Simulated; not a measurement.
**SiC: geometry relaxation (part 1 of 2)**

System: SiC (P6₃mc, 12 atoms in the cell).
Method: DFT, r2SCAN, plane-wave PAW, default files, scalar-relativistic, no spin polarisation.

The structure derives from an entry of the Crystallography Open Database. It belongs to a series of runs on one base structure; here: functional r2SCAN, ions relaxed at fixed cell. Figures and captions count atoms from 1; the log counts them from 0 in places.

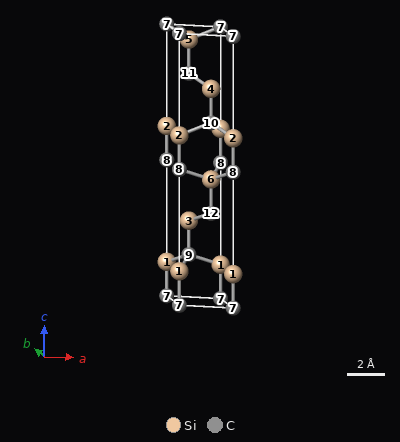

*The starting structure (ball-and-stick view of the cell of the calculation, seen slightly off an axis; atoms are numbered from 1 in the order of the input).*

## Input file
```yaml
crystal:
  lattice:
    - [3.095, 0.0, 0.0]
    - [-1.5475, 2.6803486247, 0.0]
    - [0.0, 0.0, 15.17]
  atoms:
    - { symbol: Si, position: [0.0, 0.0, 0.125] }
    - { symbol: Si, position: [0.0, 0.0, 0.625] }
    - { symbol: Si, position: [0.3333333333, 0.6666666667, 0.2917] }
    - { symbol: Si, position: [0.6666666667, 0.3333333333, 0.7917] }
    - { symbol: Si, position: [0.3333333333, 0.6666666667, 0.9583] }
    - { symbol: Si, position: [0.6666666667, 0.3333333333, 0.4583] }
    - { symbol: C, position: [0.0, 0.0, 0.0] }
    - { symbol: C, position: [0.0, 0.0, 0.5] }
    - { symbol: C, position: [0.3333333333, 0.6666666667, 0.1667] }
    - { symbol: C, position: [0.6666666667, 0.3333333333, 0.6667] }
    - { symbol: C, position: [0.3333333333, 0.6666666667, 0.8333] }
    - { symbol: C, position: [0.6666666667, 0.3333333333, 0.3333] }
kpoints:
  mp_grid: { grid: [10, 10, 2] }
scf:
  occupations: { method: fermi_dirac, width: 0.01 }
hamiltonian:
  xc: r2scan
  pseudopotentials: { kind: paw }
output:
  forces: true
  stress: true
  populations: true
  efg: { contact_densities: true }
relax:
  f_tol: 0.02
  max_steps: 60
```

Command:
```bash
dft run input.yaml --threads 1 --pin off --max-ram 3072MiB --backend cpu --events-out ev --progress --plain --runs-dir out
```

## The program's output
```
Warning: output.stress: scf.convergence.dr2_threshold = 1e-7 eV (the SCF's general default) is looser than the 1.2e-9 eV advised for a printed stress (1e-10 eV for each atom of the cell: 12). What an SCF threshold leaves in a stress goes as its square root, and in the free energy as the threshold itself, and one threshold admits the most on a small cell: of the crystals measured, under no hybrid functional and no lock of the moments, on runs that ended without the residual-converged pass, on stresses that held no estimate of that error, the worst erred by over 100 MPa in a component at 1e-7 eV an atom and by under 5 at 1e-10. Every solve of this run answers to scf.convergence.dr2_threshold, and the tensor of one is reported: a single SCF on the reported geometry and on this run's grids (its basis.xc_grid and basis.ecutrho_ratio typed), with scf.convergence.dr2_threshold at 1.2e-9 eV or tighter, prints it and tightens no other solve. Else set scf.convergence.dr2_threshold to 1.2e-9 eV or tighter. The threshold is an SCF's pass mark: one that does not reach it within its budget of iterations ends unconverged, or closes short of it on a stop that the run arms, and scf.convergence.dr2_threshold's page says what that costs each kind of run
Engine: dft, aarch64-unknown-linux-gnu
Pseudopotentials: kind: paw
Pseudopotential: Si, paw, valence charge 4, recommended cutoff 500 eV (meta_gga), Si.paw
Pseudopotential: C, paw, valence charge 4, recommended cutoff 500 eV (meta_gga), C.paw
Functional definition: r2SCAN
  parameter k0 = 0.174
  parameter k1 = 0.065
  parameter a1 = 4.9479
  exchange = r2scan_x(k0 = k0, k1 = k1, a1 = a1)
  correlation = r2scan_c
Crystal: 12 atoms, lattice volume = 125.845 Å³
Basis set: ecut = 500 eV, 3211 PW (Γ), exchange–correlation on 96×96×480 points (64 copies of the dense FFT grid, shifted against one another)
Bands: 36, of which v1, the nominal top of the filled ones, is band 24 counted from 1 (23 counted from 0)
Symmetry: 12 space group operations
Space group: P63mc (ITA 186), of the structure as read, at distance tolerance 5.0e-5 Å
k-points: 28 of 200
Non-local potential: Si, projectors of the file, l = 0: 2, l = 1: 2, l = 2: 2
Non-local potential: C, projectors of the file, l = 0: 2, l = 1: 2, l = 2: 1
PAW form: soft (Blöchl's): semilocal exchange-correlation on the pseudo side does not see the compensation charge
PAW frozen core: Si, regenerated for the run's functional (the file was generated under x = pbe(κ = 0.804, μ = 0.2195149727645171), c = pbe(β = 0.06672455060314922))
PAW frozen core: C, regenerated for the run's functional (the file was generated under x = pbe(κ = 0.804, μ = 0.2195149727645171), c = pbe(β = 0.06672455060314922))
PAW one-centre angular grid: Si, 302 points (default); XC on 160 Gauss nodes
PAW one-centre angular grid: C, 302 points (default); XC on 239 of its mesh's 2573 points in the sphere
Initial density: superposition of atomic densities (neutral atoms: chi_scale 0, normalization atom), corrected by the library's trained network
Initial wavefunctions: pseudopotential atomic-orbital guess
Functional: x = r2scan, c = r2scan; τ floored in thin density (d = 2e-4 eV/Å³)
SCF iter   1: F=—  HF=-5347.728422 eV  |F-HF|=—  |Δ(HF+E_count)|=         —  Δρ=5.80e-3  dr2=2.74e-2  dr2_τ=1.12e0  ethr=1.77e-3  ⟨swp⟩=7.3  Hψ=5452  notcnv=0  defer=11
preconditioner: auto → none  [insulator: Δε(μ)=2.330 eV  Ē_g=12.683 eV  σ=0.010 eV  W_gap=1.00  n_scr=10 (ndim 8)  ℏωp=22.9 eV  f_vac=0.000  D(μ)=0.00/eV (n_scr^D=0)  ε∞_Penn≈4.3]
SCF iter   2: F=—  HF=-5347.985676 eV  |F-HF|=—  |Δ(HF+E_count)|=   2.57e-1  Δρ=3.99e-3  dr2=1.10e-2  dr2_τ=2.12e-4  ethr=5.70e-5  ⟨swp⟩=3.0  Hψ=2204  notcnv=0  defer=186
SCF iter   3: F=—  HF=-5347.987171 eV  |F-HF|=—  |Δ(HF+E_count)|=   1.49e-3  Δρ=1.60e-3  dr2=8.83e-3  dr2_τ=2.02e-4  ethr=2.29e-5  ⟨swp⟩=2.9  Hψ=1739  notcnv=0  defer=186
SCF iter   4: F=—  HF=-5347.985551 eV  |F-HF|=—  |Δ(HF+E_count)|=   1.62e-3  Δρ=5.31e-4  dr2=9.05e-4  dr2_τ=2.24e-5  ethr=1.84e-5  ⟨swp⟩=3.1  Hψ=1530  notcnv=0  defer=186
SCF iter   5: F=—  HF=-5347.985390 eV  |F-HF|=—  |Δ(HF+E_count)|=   1.61e-4  Δρ=1.60e-4  dr2=2.40e-5  dr2_τ=3.99e-6  ethr=1.89e-6  ⟨swp⟩=2.5  Hψ=1635  notcnv=0  defer=186
SCF iter   6: F=-5347.985388 eV  HF=-5347.985388 eV  |F-HF|=5.71e-7  |Δ(HF+E_count)|=   2.50e-6  Δρ=4.53e-5  dr2=9.96e-7  dr2_τ=6.30e-8  ethr=2.08e-8  ⟨swp⟩=5.0  Hψ=3293  notcnv=0
SCF 1 converged in 6 iterations: F = -5347.985388 eV  dr2 = 9.96e-7
  greatest PAW one-centre occupation: 0.657 electrons in one spin orbital (limit 2), on the C atom at site 7 (counted from 0), in its partial waves of l = 0
relax step   1: F+E_penalty+E_count = -5347.98538844 eV  Δ(F+E_penalty+E_count) = +0.000e0 eV  max|allowed force component| = 1.495e-1 eV/Å  Δτ_max = 0.0000 Å  (6 SCF iters, dr2 threshold 1.00e-5 eV, accepted)
Initial density: handed on by an earlier stage of this run
Initial wavefunctions: those handed on with the density
iter 1 solved again at ethr=6.42e-7 eV; its pass at ethr=3.10e-3 eV (dr2=3.08e-4 eV) is discarded
SCF iter   1: F=—  HF=-5347.986216 eV  |F-HF|=—  |Δ(HF+E_count)|=         —  Δρ=3.96e-4  dr2=3.36e-4  dr2_τ=2.49e-4  ethr=6.42e-7  ⟨swp⟩=2.1  Hψ=2954  notcnv=0  defer=186
preconditioner: auto → none  [insulator: Δε(μ)=2.387 eV  Ē_g=12.677 eV  σ=0.010 eV  W_gap=1.00  n_scr=10 (ndim 8)  ℏωp=22.9 eV  f_vac=0.000  D(μ)=0.00/eV (n_scr^D=0)  ε∞_Penn≈4.3]
SCF iter   2: F=—  HF=-5347.986183 eV  |F-HF|=—  |Δ(HF+E_count)|=   3.28e-5  Δρ=1.63e-4  dr2=1.67e-4  dr2_τ=2.94e-6  ethr=6.42e-7  ⟨swp⟩=2.1  Hψ=1453  notcnv=0  defer=186
SCF iter   3: F=—  HF=-5347.986145 eV  |F-HF|=—  |Δ(HF+E_count)|=   3.81e-5  Δρ=1.09e-4  dr2=1.25e-5  dr2_τ=3.61e-7  ethr=3.48e-7  ⟨swp⟩=2.0  Hψ=1222  notcnv=0  defer=186
SCF iter   4: F=-5347.986145 eV  HF=-5347.986145 eV  |F-HF|=7.16e-8  |Δ(HF+E_count)|=   6.21e-7  Δρ=3.25e-5  dr2=6.93e-7  dr2_τ=7.70e-8  ethr=2.91e-9  ⟨swp⟩=3.2  Hψ=3698  notcnv=0
SCF 2 converged in 4 iterations: F = -5347.986145 eV  dr2 = 6.93e-7
relax step   2: F+E_penalty+E_count = -5347.98614488 eV  Δ(F+E_penalty+E_count) = -7.564e-4 eV  max|allowed force component| = 6.433e-2 eV/Å  Δτ_max = 0.0033 Å  (4 SCF iters, dr2 threshold 1.40e-6 eV, accepted)
SCF iter   1: F=—  HF=-5347.986415 eV  |F-HF|=—  |Δ(HF+E_count)|=         —  Δρ=2.80e-4  dr2=1.70e-4  dr2_τ=8.65e-5  ethr=2.47e-6  ⟨swp⟩=2.4  Hψ=2094  notcnv=0  defer=188
preconditioner: auto → none  [insulator: Δε(μ)=2.391 eV  Ē_g=12.677 eV  σ=0.010 eV  W_gap=1.00  n_scr=10 (ndim 8)  ℏωp=22.9 eV  f_vac=0.000  D(μ)=0.00/eV (n_scr^D=0)  ε∞_Penn≈4.3]
SCF iter   2: F=—  HF=-5347.986405 eV  |F-HF|=—  |Δ(HF+E_count)|=   9.19e-6  Δρ=1.22e-4  dr2=9.08e-5  dr2_τ=1.28e-6  ethr=3.54e-7  ⟨swp⟩=2.1  Hψ=1611  notcnv=0  defer=186
SCF iter   3: F=—  HF=-5347.986341 eV  |F-HF|=—  |Δ(HF+E_count)|=   6.42e-5  Δρ=7.98e-5  dr2=5.89e-6  dr2_τ=1.94e-7  ethr=1.89e-7  ⟨swp⟩=2.1  Hψ=1229  notcnv=0  defer=186
SCF iter   4: F=—  HF=-5347.986341 eV  |F-HF|=—  |Δ(HF+E_count)|=   3.97e-8  Δρ=2.45e-5  dr2=3.78e-7  dr2_τ=5.66e-8  ethr=1.23e-8  ⟨swp⟩=2.2  Hψ=1347  notcnv=0  defer=186
SCF iter   5: F=-5347.986341 eV  HF=-5347.986341 eV  |F-HF|=2.02e-8  |Δ(HF+E_count)|=   1.35e-7  Δρ=8.04e-6  dr2=3.46e-8  dr2_τ=1.77e-9  ethr=2.08e-10  ⟨swp⟩=5.0  Hψ=3441  notcnv=0
SCF 3 converged in 5 iterations: F = -5347.986341 eV  dr2 = 3.46e-8
relax step   3: F+E_penalty+E_count = -5347.98634135 eV  Δ(F+E_penalty+E_count) = -1.965e-4 eV  max|allowed force component| = 1.069e-2 eV/Å  Δτ_max = 0.0019 Å  (5 SCF iters, accepted)
NSCF: frozen V_eff on 28 k-points
the band table was solved once a step of the walk had ended and its energy, with any forces and stress, was formed, with the checks that follow a solve (5627 applications of the Hamiltonian). They found nothing against the state; the energy, forces and stress were not computed again (output.eigenvalues in the input reference)
iter 1 solved again at ethr=7.21e-11 eV; its pass at ethr=3.10e-3 eV (dr2=3.46e-8 eV) is discarded
SCF iter   1: F=—  HF=-5347.986341 eV  |F-HF|=—  |Δ(HF+E_count)|=         —  Δρ=8.04e-6  dr2=3.46e-8  dr2_τ=1.77e-9  ethr=7.21e-11  ⟨swp⟩=1.0  Hψ=3136  notcnv=0
SCF iter   2: F=-5347.986341 eV  HF=-5347.986341 eV  |F-HF|=5.69e-9  |Δ(HF+E_count)|=   1.73e-8  Δρ=4.21e-6  dr2=9.54e-9  dr2_τ=2.95e-10  ethr=7.21e-11  ⟨swp⟩=4.0  Hψ=2795  notcnv=0
SCF 4 converged in 2 iterations: F = -5347.986341 eV  dr2 = 9.54e-9
```

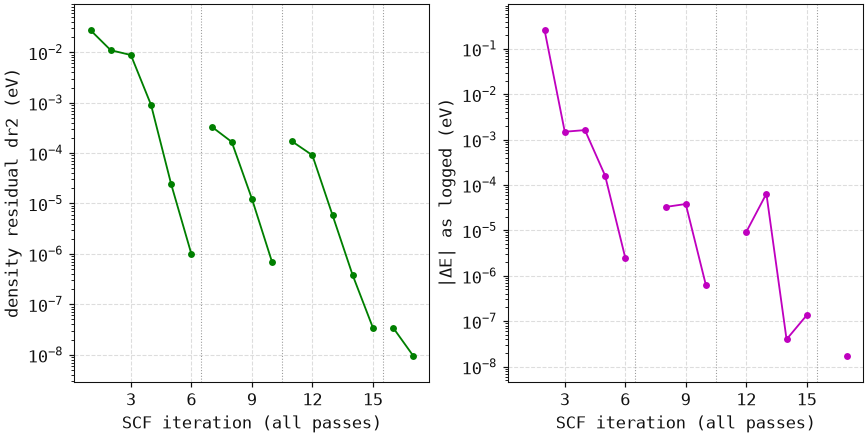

*Convergence of the self-consistent field: density residual dr2 and size of the energy change against the SCF iteration. Dotted lines part the SCF passes that the log prints in full.*

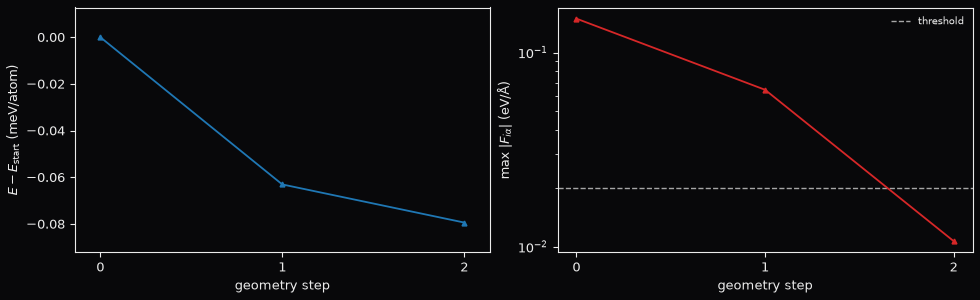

*Progress of the relaxation, step by step (the first geometry is step 0 here and step 1 in the log).*

The largest moves, 0.005 Å, are those of C7 and C8. By element the largest moves are C 0.005 Å, Si 0.002 Å. The cell doesn't change. Among the contacts that change: Si1–C7 1.896 → 1.902 Å. The space group stays P6_3mc (No. 186). The energy falls by 0.1 meV per atom in 2 geometry steps. The largest force component goes from 0.15 to 0.011 eV/Å. (Atoms are counted from 1 in the order of the input.)

```
NSCF: frozen V_eff on 28 k-points
the band table was solved once a step of the walk had ended and its energy, with any forces and stress, was formed, with the checks that follow a solve (4202 applications of the Hamiltonian). They found nothing against the state; the energy, forces and stress were not computed again (output.eigenvalues in the input reference)
SCF converged after 2 iterations
Free energy (F): -5347.986341 eV
Harris-Foulkes:  -5347.986341 eV  (|F-HF|=5.69e-9)
Internal energy: -5347.986341 eV  (E = F + TS)
E sigma→0 (E₀):  -5347.986341 eV
Fermi energy:    10.431307 eV
--- Per-component energies (eV) ---
  E_band       = 146.388562
  E_kinetic    = 811.378178
  E_local      = -628.150313  (includes V_loc(G=0)·N_el)
  E_nonlocal   = 301.018306
  E_hartree    = 196.405827
  E_xc         = -606.534141
  E_vxc        = -709.627062  (∫ρ·V_xc dr)
  E_paw        = -3721.323812  (= ΣΔE_a)
  E_vpaw       = -54.383441  (= ΣTr[D̂ρ^β])
  E_aug_tail   = 0.000049  (compensation charges beyond the density's cutoff)
  E_vtau       = 33.341178  (kinetic-family band-sum trace: ∫τ·v_τ [+ j·A + Jᵃ·Aᵃ] dr)
  E_ewald      = -1700.173196
  E_core_change = -0.607240  (= ΣΔE_core)
  E_smearing   = -0.000000  (= −TS)
  E_closure    = 0.000000  (closes the sum)
  Σ components = -5347.986341   (vs F -5347.986341, Δ=0.00e0)
```

Cost: the run behind this (12 atoms in its input) needed 2.1 min on one thread of Arm Neoverse N1, with a peak memory of 0.71 GiB. The host was shared with other jobs. The program was a development build.
